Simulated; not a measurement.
# Where Al_i (8-fold void) puts its levels in the gap of Al2O3 (R-3c), part 2 of 2

Wanted: the transition levels of a self-interstitial in Al2O3 (R-3c), from a cell of 80 host atoms with 1 Al put in.

Place-levels on PBEsol runs: charge-transition levels and formation energies with image-charge correction and potential alignment at the atomic sites; PAW set soft_1.

So far. Step 3 (place-levels, PBEsol): The host's formation energy from the elements is -3.093 eV per atom; it sets how far the chemical potentials can move.

## 3. place-levels, PBEsol (continued)

Limit set by the element alone; other compounds of these elements are not counted. Chemical potentials from the elements' reference states: Al 0.00 eV, O -5.15 eV. Formation energy by charge state (Al-rich; gap 6.04 eV):

| charge | at valence top (eV) | at conduction bottom (eV) | correction included (eV) |
| --- | --- | --- | --- |
| +3 | -5.68 | 12.43 | 2.57 |
| +2 | 0.18 | 12.25 | 1.38 |
| +1 | 6.23 | 12.27 | 0.39 |
| 0 | 11.72 | 11.72 | 0.00 |

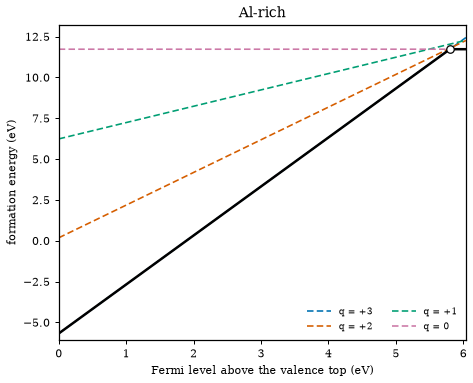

Formation energy against Fermi level; the thick line follows the lowest charge state and circles mark the transition levels.

Limit set by the element alone; other compounds of these elements are not counted. Chemical potentials from the elements' reference states: O 0.00 eV, Al -7.73 eV. Formation energies (O-rich), with the Fermi level at the valence top and at the conduction bottom (gap 6.04 eV):

| charge | at valence top (eV) | at conduction bottom (eV) | correction included (eV) |
| --- | --- | --- | --- |
| +3 | 2.05 | 20.17 | 2.57 |
| +2 | 7.91 | 19.99 | 1.38 |
| +1 | 13.96 | 20.00 | 0.39 |
| 0 | 19.45 | 19.45 | 0.00 |

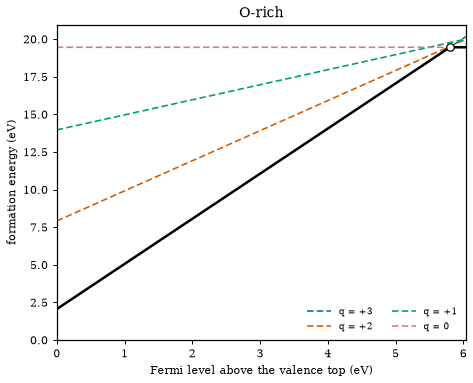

Formation energy against Fermi level; the thick line follows the lowest charge state and circles mark the transition levels.

The charge transition levels (eV, zero at the valence-band top of the host):

|  | conduction bottom | valence top |
| --- | --- | --- |
| Al_i (8-fold void) | 6.04 | 0.00 |

|  | level | energy (eV) |
| --- | --- | --- |
| Al_i (8-fold void) | (+3/0) | 5.80 |

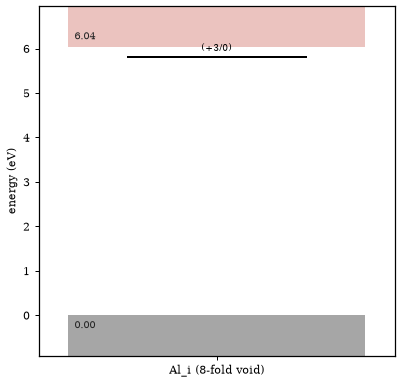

Charge transition levels. Shaded: valence and conduction bands.

## 4. Effect of the sampling

The relaxations' own energies give the levels at their sampling, for comparison.

levels.relax_mesh.yaml

```yaml
host:
  run: host.relax.run
states: [q0_M1.relax.run, qp1.relax.run, qp2_M1.relax.run, qp3.relax.run]
chemical_potentials:
  Al:
    energy: -524.554572
    dataset: <sha256 of the dataset>
```

The run is started by

```bash
> dft place-levels levels.relax_mesh.yaml -- --threads 4 --pin off --max-ram 7536MiB
```

Log:

```text
(+3/+2) 5.219 eV above the valence edge, 0.817 eV under the conduction edge
(+2/+1) 5.527 eV above the valence edge, 0.509 eV under the conduction edge
(+1/0) 5.883 eV above the valence edge, 0.154 eV under the conduction edge
formation energy of charge +3: -5.668 eV with the Fermi level at the valence edge
formation energy of charge +2: -0.449 eV with the Fermi level at the valence edge
formation energy of charge +1: +5.078 eV with the Fermi level at the valence edge
formation energy of charge 0: +10.961 eV with the Fermi level at the valence edge
  edges by pbesol, gap 6.036 eV; the host is sampled to repeats of 9.55 Å
[... the lines on each state left out ...]
```

The job ended after 0.12 s (4 threads of Arm Neoverse V1, shared host).

Levels between neighbouring charges, in eV above the valence top:

|  | gap (eV) | (+3/+2) | (+2/+1) | (+1/0) |
| --- | --- | --- | --- | --- |
| one point at (¼, ¼, ¼) | 6.04 | 5.22 | 5.53 | 5.88 |
| a 2×2×2 shifted mesh | 6.04 | 5.86 | 6.05 | 5.49 |

Going from one point at (¼, ¼, ¼) to a 2×2×2 shifted mesh moves the levels that carry no band-filling term by up to 0.64 eV and formation energies against the elements by up to 1.15 eV; band-filling terms, which differ between samplings, are in these energies.

## 5. Summary of results

- gap of the host: 6.04 eV (PBEsol)
- level (plus 3/plus 2): 5.86 eV above the valence top, not a change between lowest states
- level (plus 2/plus 1): 6.05 eV above the valence top, past the conduction bottom, not a change between lowest states (6.20 eV above the valence top without the band-filling term)
- level (plus 1/0): 5.49 eV above the valence top, not a change between lowest states (5.35 eV above the valence top without the band-filling term)
- level (plus 3/0): 5.80 eV above the valence top
- lowest of the charges placed, just above the valence top (0.02 eV): +3
- lowest of the charges placed, just below the conduction bottom (0.02 eV): 0
- lowest formation energy at mid-gap of the charges run, Al-rich: 3.38 eV
- lowest formation energy at mid-gap of the charges run, O-rich: 11.11 eV

What this shows: Of the charges placed (0, +1, +2 and +3), the lowest changes at 5.80 eV (+3/0) above the valence top, in a gap of 6.04 eV. (+3/0) lies nearer to a band edge than the share of the finite-size correction in it (0.86 eV), and that correction holds for a localised charge alone. (+3/0) passes over charge +1 and +2, which lies 0.31 and 0.06 eV above the two there; a lower structure or spin state of it, if missed, would change that. Charges above +3 and below 0 were not placed, so these runs say nothing of levels that involve them. States placed: +3 at 0 μB; +2 at 1 μB; +1 at 0 μB; 0 at 1 μB. Other spin states or structures, where not listed, weren't placed. The program finds carriers beyond a band edge of the host and adds a band-filling term at charge +1 (-0.15 eV); steps to such a charge show no bound level, and a defect level inside a band would be read the same way. Corrections reach 2.6 eV, so the cell is small for these charges and their levels are rough. Going from one point at (¼, ¼, ¼) to a 2×2×2 shifted mesh moves the levels that carry no band-filling term by up to 0.64 eV and formation energies against the elements by up to 1.15 eV; band-filling terms, which differ between samplings, are in these energies. The program doubts the alignment of potentials for at least one state, a sign that the cell is small. Limits: PBEsol makes the gap too small and tends to spread out bound carriers; where a gas molecule sets a chemical potential or the host's formation energy, its binding is uncorrected; force components of up to 0.20 eV/Å remain in a run at the final settings.

Comparison with the measured values:

```
                                                                                                 quantity  measured           PBEsol
band gap (least gap of the host; the measured gap is an optical one, which needn't be the least gap) (eV)       8.7  6.04 (-2.66 eV)
```

Measured values from pmc:5906618 (2018).

How well it matches: The band gap is off by -2.66 eV: a clear miss. Local and semilocal functionals usually give gaps below the measured ones. An optical gap can lie under the band gap by the exciton's binding. Zero-point and thermal motion shift the measured gap.

[Logs are printed without paths, hosts, clocks, repeated set-up lines and the standing remarks that a program may print on its own settings, such as how far it seeks lower states.]

[Hosts, paths, dates, database ids (printed as entryN), source tags and the programs' standing remarks are cut or masked in the printed files.]

[Where a table of states has a column of steps, it counts the stored structures, which are thinned; the runs took as many ionic steps or more.]

[A defect's name tells the site on which it was built; relaxed atoms can leave that site.]

[For some hosts the program warned that the k-mesh of the response run may be too coarse for force constants and the static dielectric constant; such warnings are not shown here.]
